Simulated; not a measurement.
SnSe₂: geometry relaxation (part 1 of 2)

SnSe₂ (P-3m1, 3 atoms in the cell), computed with DFT LDA, scalar-relativistic, plane waves, PAW, no spin polarisation.

The structure derives from an entry of the Crystallography Open Database. It belongs to a series of runs on one base structure; here: relaxed at 18 GPa.

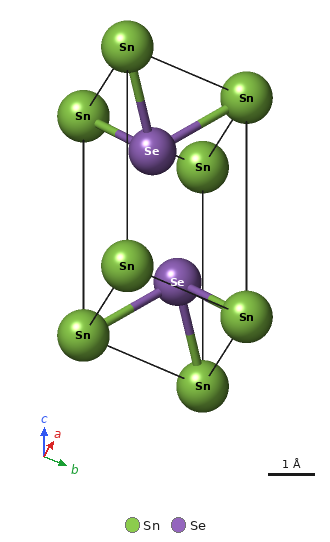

*The input geometry (ball-and-stick view of the cell of the calculation, seen at an oblique angle).*

Near neighbours in the crystal (not all of them lie inside the picture): Sn has 6 Se at 2.67 Å; Se has 3 Sn at 2.67 Å.

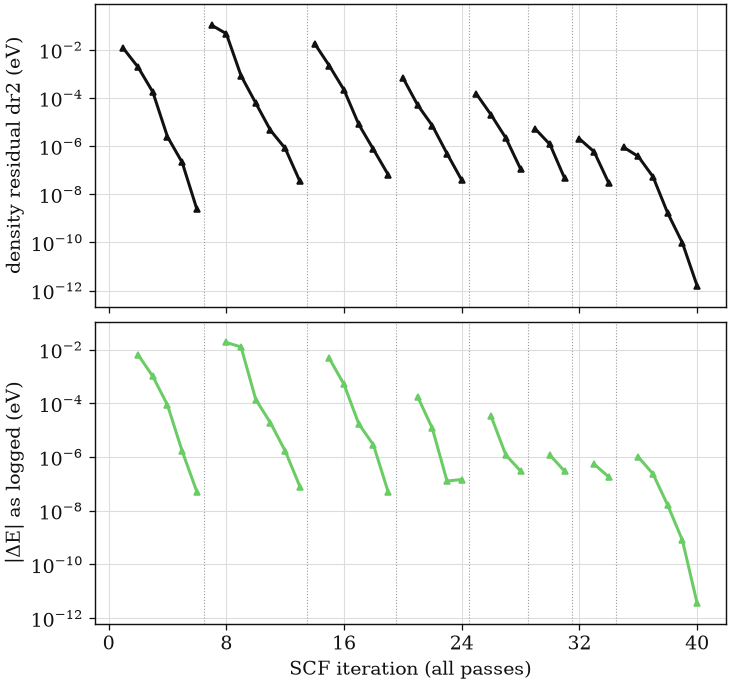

*Convergence of the self-consistent field: density residual dr2 and size of the energy change against the SCF iteration. The dotted lines part the SCF passes of the relaxation: geometry steps, rejected trials and re-solves on a re-selected basis.*

The 8 passes take 3 to 7 iterations each, 40 in all.

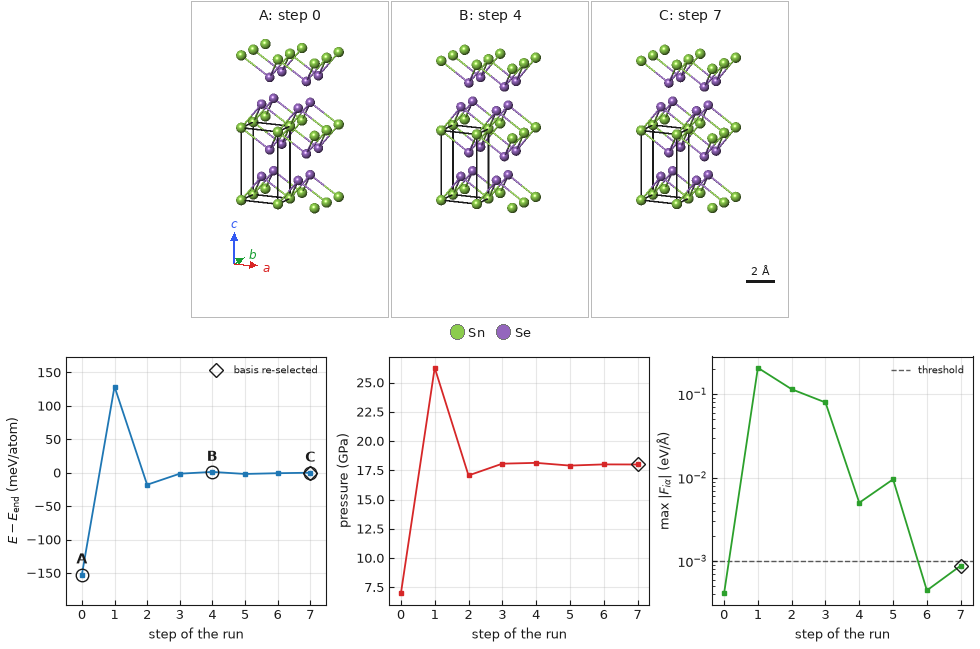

*Frames of the relaxation (ball-and-stick view of the cell of the calculation, repeated 2 × 2 × 2, seen slightly off an axis) above the curves, on which the letters mark them (the first geometry is step 0 here and step 1 in the log).*

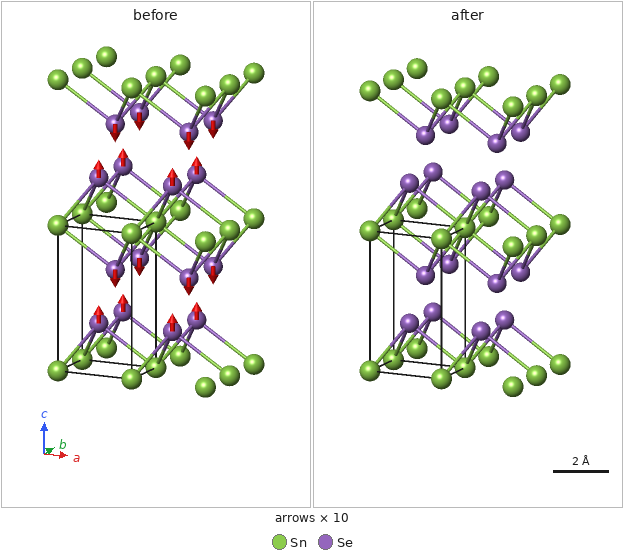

*Before (left) and after (right) the relaxation, at one scale (ball-and-stick view of the cell of the calculation, repeated 2 × 2 × 2, seen slightly off an axis). The red arrows give the displacements (without the part carried along by the change of the cell), magnified 10 times.*

The largest moves relative to the cell, 0.067 Å, are those of Se2 and Se3. Sn stays in place. The drawn cell changes as follows: a = b 3.736 → 3.625 Å (−3.0 %), c 5.366 → 5.160 Å (−3.8 %); the volume changes by −9.4 %. Among the contacts that change: Sn1–Se2 2.671 → 2.624 Å. The space group stays P-3m1 (No. 164). After 6 geometry steps the energy has risen by 151 meV per atom. With the target pressure of 18 GPa, the enthalpy E + pV changes by −77.8 meV per atom. Largest force component: 0.00041 eV/Å at the start, 0.00088 eV/Å at the end. The pressure goes from 6.98 to 18.00 GPa. A last SCF at the same geometry on a re-selected plane-wave basis shifts the energy by +0.7 meV per atom. (Atoms are counted from 1 in the order of the input.)

The input that produced these results follows, with the program's output.

**Input file**
```yaml
crystal:
  lattice:
    - [3.7360538351, 0.0, 0.0]
    - [-1.8680269175, 3.2355175311, 0.0]
    - [0.0, 0.0, 5.3659782541]
  atoms:
    - { symbol: Sn, position: [0.0, 0.0, 0.0] }
    - { symbol: Se, position: [0.3333333333, 0.6666666667, 0.2936807427] }
    - { symbol: Se, position: [0.6666666667, 0.3333333333, 0.7063192573] }
basis:
  ecutwfc: 420
kpoints:
  mp_grid: { grid: [12, 12, 8] }
hamiltonian:
  xc: lda
scf:
  occupations: { method: gaussian, width: 0.01 }
output:
  forces: true
  stress: true
  eigenvalues: true
relax:
  adjacent_minimum: "off"
  f_tol: 0.001
  max_steps: 60
  cell: { stress_tol: 0.02, p_target: 18.0 }
```

Launched with:
```bash
dft run input.yaml --threads 1 --pin off --max-ram 3072MiB --backend cpu --events-out ev --progress --plain --runs-dir out
```

**Output**
```
Engine: dft, x86_64-unknown-linux-gnu
Pseudopotentials: kind: paw
Pseudopotential: Sn, paw, valence charge 14, recommended cutoff 420 eV (normal), Sn.paw
Pseudopotential: Se, paw, valence charge 16, recommended cutoff 420 eV (normal), Se.paw
Functional definition: SPW92
  exchange = slater_x
  correlation = pw_c
Crystal: 3 atoms, lattice volume = 64.864 Å³
Basis set: ecut = 420 eV, 1253 PW (Γ)
Bands: 28, of which v1, the nominal top of the filled ones, is band 23 counted from 1 (22 counted from 0)
Symmetry: 12 space group operations
Space group: P-3m1 (ITA 164), of the structure as read, at distance tolerance 4.0e-5 Å
k-points: 131 of 1152
Non-local potential: Sn, projectors of the file, l = 0: 2, l = 1: 2, l = 2: 2, l = 3: 2
Non-local potential: Se, projectors of the file, l = 0: 2, l = 1: 2, l = 2: 3, l = 3: 1
PAW form: soft (Blöchl's): semilocal exchange-correlation on the pseudo side does not see the compensation charge
PAW frozen core: Sn, regenerated for the run's functional, and the local potential with it (the file was generated under x = pbe(κ = 0.804, μ = 0.2195149727645171), c = pbe(β = 0.06672455060314922))
PAW frozen core: Se, regenerated for the run's functional, and the local potential with it (the file was generated under x = pbe(κ = 0.804, μ = 0.2195149727645171), c = pbe(β = 0.06672455060314922))
PAW one-centre angular grid: Sn, 590 points (default); XC on 64 Gauss nodes
PAW one-centre angular grid: Se, 590 points (default); XC on 64 Gauss nodes
Initial density: superposition of atomic densities (neutral atoms: chi_scale 0, normalization atom), corrected by the library's trained network
Initial wavefunctions: pseudopotential atomic-orbital guess
Functional: x = slater, c = lda
SCF iter   1: F=—  HF=-16646.882591 eV  |F-HF|=—  |Δ(HF+E_count)|=         —  Δρ=6.06e-3  dr2=1.15e-2  ethr=1.77e-3  ⟨swp⟩=7.0  Hψ=16690  notcnv=0
preconditioner: auto → LDOS  [insulator: Δε(μ)=0.081 eV  Ē_g=16.326 eV  σ=0.010 eV  W_gap=0.50  n_scr=22 (ndim 8)  ℏωp=23.5 eV  f_vac=0.011  D(μ)=1.18/eV (n_scr^D=2)  ε∞_Penn≈3.1  β→1.0]
SCF iter   2: F=—  HF=-16646.876120 eV  |F-HF|=—  |Δ(HF+E_count)|=   6.47e-3  Δρ=1.84e-3  dr2=1.91e-3  ethr=2.51e-5  ⟨swp⟩=3.0  Hψ=7377  notcnv=0  defer=126
SCF iter   3: F=—  HF=-16646.875095 eV  |F-HF|=—  |Δ(HF+E_count)|=   1.02e-3  Δρ=5.12e-4  dr2=1.78e-4  ethr=4.15e-6  ⟨swp⟩=2.8  Hψ=6116  notcnv=0  defer=126
SCF iter   4: F=—  HF=-16646.875009 eV  |F-HF|=—  |Δ(HF+E_count)|=   8.65e-5  Δρ=7.81e-5  dr2=2.44e-6  ethr=3.88e-7  ⟨swp⟩=2.0  Hψ=5760  notcnv=0  defer=126
SCF iter   5: F=—  HF=-16646.875007 eV  |F-HF|=—  |Δ(HF+E_count)|=   1.65e-6  Δρ=1.41e-5  dr2=2.09e-7  ethr=5.31e-9  ⟨swp⟩=2.0  Hψ=6540  notcnv=0  defer=126
SCF iter   6: F=-16646.875007 eV  HF=-16646.875007 eV  |F-HF|=9.53e-10  |Δ(HF+E_count)|=   5.03e-8  Δρ=2.77e-6  dr2=2.37e-9  ethr=2.17e-10  ⟨swp⟩=8.5  Hψ=16976  notcnv=0
SCF 1 converged in 6 iterations: F = -16646.875007 eV  dr2 = 2.37e-9
  greatest PAW one-centre occupation: 1.000 electrons in one spin orbital (limit 2), on the Se atom at site 2 (counted from 0), in its partial waves of l = 2
relax step   1: F+E_penalty+E_count = -16646.87500725 eV  Δ(F+E_penalty+E_count) = +0.000e0 eV  max|allowed force component| = 4.124e-4 eV/Å  Δτ_max = 0.0000 Å  P = +6.983 GPa  Ω = 64.864 Å³  (6 SCF iters, dr2 threshold 1.00e-7 eV, accepted)
Crystal: 3 atoms, lattice volume = 55.888 Å³
Basis set: ecut = 420 eV, 1091 PW (Γ)
Initial density: handed on by an earlier stage of this run
Initial wavefunctions: those handed on with the density
iter 1 solved again at ethr=2.34e-4 eV; its pass at ethr=3.10e-3 eV (dr2=1.08e-1 eV) is discarded
SCF iter   1: F=—  HF=-16646.063236 eV  |F-HF|=—  |Δ(HF+E_count)|=         —  Δρ=8.72e-3  dr2=1.06e-1  ethr=2.34e-4  ⟨swp⟩=1.1  Hψ=19257  notcnv=0
preconditioner: auto → Kerker (q_TF=auto, 2.641 Å⁻¹)  [metal: Δε(μ)=0.018 eV  Ē_g=17.094 eV  σ=0.010 eV  W_gap=0.50  n_scr=22 (ndim 8)  ℏωp=25.3 eV  f_vac=0.000  D(μ)=1.25/eV (n_scr^D=2)]
SCF iter   2: F=—  HF=-16646.044711 eV  |F-HF|=—  |Δ(HF+E_count)|=   1.85e-2  Δρ=5.34e-3  dr2=4.68e-2  ethr=2.31e-4  ⟨swp⟩=2.0  Hψ=4323  notcnv=0
preconditioner: auto → Resta (q_TF=auto, 2.641 Å⁻¹)  ε∞=3.2  [insulator: Δε(μ)=0.029 eV  Ē_g=17.050 eV  σ=0.010 eV  W_gap=0.50  n_scr=22 (ndim 8)  ℏωp=25.3 eV  f_vac=0.000  D(μ)=1.19/eV (n_scr^D=2)  ε∞_Penn≈3.2]
SCF iter   3: F=—  HF=-16646.032083 eV  |F-HF|=—  |Δ(HF+E_count)|=   1.26e-2  Δρ=1.23e-3  dr2=8.38e-4  ethr=1.02e-4  ⟨swp⟩=2.9  Hψ=5233  notcnv=0
SCF iter   4: F=—  HF=-16646.031944 eV  |F-HF|=—  |Δ(HF+E_count)|=   1.39e-4  Δρ=3.00e-4  dr2=6.14e-5  ethr=1.82e-6  ⟨swp⟩=3.1  Hψ=7345  notcnv=0  defer=1
SCF iter   5: F=—  HF=-16646.031925 eV  |F-HF|=—  |Δ(HF+E_count)|=   1.89e-5  Δρ=8.48e-5  dr2=4.55e-6  ethr=1.33e-7  ⟨swp⟩=2.0  Hψ=6682  notcnv=0  defer=1
SCF iter   6: F=—  HF=-16646.031923 eV  |F-HF|=—  |Δ(HF+E_count)|=   1.69e-6  Δρ=3.93e-5  dr2=8.08e-7  ethr=9.88e-9  ⟨swp⟩=2.0  Hψ=6682  notcnv=0  defer=1
SCF iter   7: F=-16646.031923 eV  HF=-16646.031923 eV  |F-HF|=3.89e-9  |Δ(HF+E_count)|=   7.95e-8  Δρ=7.43e-6  dr2=3.45e-8  ethr=6.52e-10  ⟨swp⟩=5.8  Hψ=16469  notcnv=0
SCF 2 converged in 7 iterations: F = -16646.031923 eV  dr2 = 3.45e-8
relax step   2: F+E_penalty+E_count = -16646.03192342 eV  Δ(F+E_penalty+E_count) = +8.431e-1 eV  max|allowed force component| = 2.084e-1 eV/Å  Δτ_max = 0.0740 Å  P = +26.262 GPa  Ω = 55.888 Å³  energy of the carried Pulay correction = +3.521e-3 eV  (7 SCF iters, dr2 threshold 3.00e-7 eV, accepted)
Crystal: 3 atoms, lattice volume = 59.241 Å³
Basis set: ecut = 420 eV, 1157 PW (Γ)
iter 1 solved again at ethr=4.08e-5 eV; its pass at ethr=3.10e-3 eV (dr2=1.88e-2 eV) is discarded
SCF iter   1: F=—  HF=-16646.477519 eV  |F-HF|=—  |Δ(HF+E_count)|=         —  Δρ=3.37e-3  dr2=1.82e-2  ethr=4.08e-5  ⟨swp⟩=2.0  Hψ=19680  notcnv=0
preconditioner: auto → Resta (q_TF=auto, 2.616 Å⁻¹)  ε∞=3.2  [insulator: Δε(μ)=0.023 eV  Ē_g=16.667 eV  σ=0.010 eV  W_gap=0.89  n_scr=22 (ndim 8)  ℏωp=24.6 eV  f_vac=0.006  D(μ)=0.45/eV (n_scr^D=0)  ε∞_Penn≈3.2]
SCF iter   2: F=—  HF=-16646.472809 eV  |F-HF|=—  |Δ(HF+E_count)|=   4.71e-3  Δρ=1.59e-3  dr2=2.18e-3  ethr=3.96e-5  ⟨swp⟩=2.3  Hψ=4930  notcnv=0
SCF iter   3: F=—  HF=-16646.472302 eV  |F-HF|=—  |Δ(HF+E_count)|=   5.07e-4  Δρ=5.74e-4  dr2=2.16e-4  ethr=4.74e-6  ⟨swp⟩=2.1  Hψ=4991  notcnv=0
SCF iter   4: F=—  HF=-16646.472285 eV  |F-HF|=—  |Δ(HF+E_count)|=   1.73e-5  Δρ=1.04e-4  dr2=8.03e-6  ethr=4.69e-7  ⟨swp⟩=3.0  Hψ=7313  notcnv=0
SCF iter   5: F=—  HF=-16646.472282 eV  |F-HF|=—  |Δ(HF+E_count)|=   2.82e-6  Δρ=3.81e-5  dr2=7.31e-7  ethr=1.74e-8  ⟨swp⟩=2.0  Hψ=6682  notcnv=0
SCF iter   6: F=-16646.472282 eV  HF=-16646.472282 eV  |F-HF|=2.49e-8  |Δ(HF+E_count)|=   5.03e-8  Δρ=1.20e-5  dr2=6.52e-8  ethr=6.52e-10  ⟨swp⟩=5.4  Hψ=16181  notcnv=0
SCF 3 converged in 6 iterations: F = -16646.472282 eV  dr2 = 6.52e-8
relax step   3: F+E_penalty+E_count = -16646.47228205 eV  Δ(F+E_penalty+E_count) = -4.404e-1 eV  max|allowed force component| = 1.153e-1 eV/Å  Δτ_max = 0.0222 Å  P = +17.058 GPa  Ω = 59.241 Å³  energy of the carried Pulay correction = +2.146e-3 eV  (6 SCF iters, dr2 threshold 3.00e-7 eV, accepted)
Crystal: 3 atoms, lattice volume = 58.770 Å³
iter 1 solved again at ethr=1.61e-6 eV; its pass at ethr=3.10e-3 eV (dr2=7.43e-4 eV) is discarded
SCF iter   1: F=—  HF=-16646.422931 eV  |F-HF|=—  |Δ(HF+E_count)|=         —  Δρ=7.94e-4  dr2=6.95e-4  ethr=1.61e-6  ⟨swp⟩=2.2  Hψ=18966  notcnv=0
preconditioner: auto → Resta (q_TF=auto, 2.619 Å⁻¹)  ε∞=3.2  [insulator: Δε(μ)=0.031 eV  Ē_g=16.742 eV  σ=0.010 eV  W_gap=0.51  n_scr=22 (ndim 8)  ℏωp=24.7 eV  f_vac=0.003  D(μ)=1.66/eV (n_scr^D=8)  ε∞_Penn≈3.2]
SCF iter   2: F=—  HF=-16646.422751 eV  |F-HF|=—  |Δ(HF+E_count)|=   1.79e-4  Δρ=3.34e-4  dr2=5.14e-5  ethr=1.51e-6  ⟨swp⟩=2.0  Hψ=4887  notcnv=0
SCF iter   3: F=—  HF=-16646.422740 eV  |F-HF|=—  |Δ(HF+E_count)|=   1.18e-5  Δρ=1.25e-4  dr2=7.15e-6  ethr=1.12e-7  ⟨swp⟩=2.9  Hψ=6767  notcnv=0
SCF iter   4: F=—  HF=-16646.422740 eV  |F-HF|=—  |Δ(HF+E_count)|=   1.28e-7  Δρ=2.69e-5  dr2=4.90e-7  ethr=1.55e-8  ⟨swp⟩=2.9  Hψ=6673  notcnv=0
SCF iter   5: F=-16646.422740 eV  HF=-16646.422740 eV  |F-HF|=6.52e-9  |Δ(HF+E_count)|=   1.46e-7  Δρ=8.94e-6  dr2=3.87e-8  ethr=6.52e-10  ⟨swp⟩=5.1  Hψ=16044  notcnv=0
SCF 4 converged in 5 iterations: F = -16646.422740 eV  dr2 = 3.87e-8
relax step   4: F+E_penalty+E_count = -16646.42273969 eV  Δ(F+E_penalty+E_count) = +4.954e-2 eV  max|allowed force component| = 7.999e-2 eV/Å  Δτ_max = 0.0092 Å  P = +18.065 GPa  Ω = 58.770 Å³  energy of the carried Pulay correction = +2.334e-3 eV  (5 SCF iters, dr2 threshold 3.00e-7 eV, accepted)
Crystal: 3 atoms, lattice volume = 58.689 Å³
Basis set: ecut = 420 eV, 1145 PW (Γ)
iter 1 solved again at ethr=3.28e-7 eV; its pass at ethr=3.10e-3 eV (dr2=1.51e-4 eV) is discarded
```

The LDA cell relaxation behind this (3 atoms in its input) took 3.1 min (wall time) on one thread of AMD EPYC 7571, with a peak memory of 0.55 GiB. The host was shared, so the time is rough. The program was a development build.
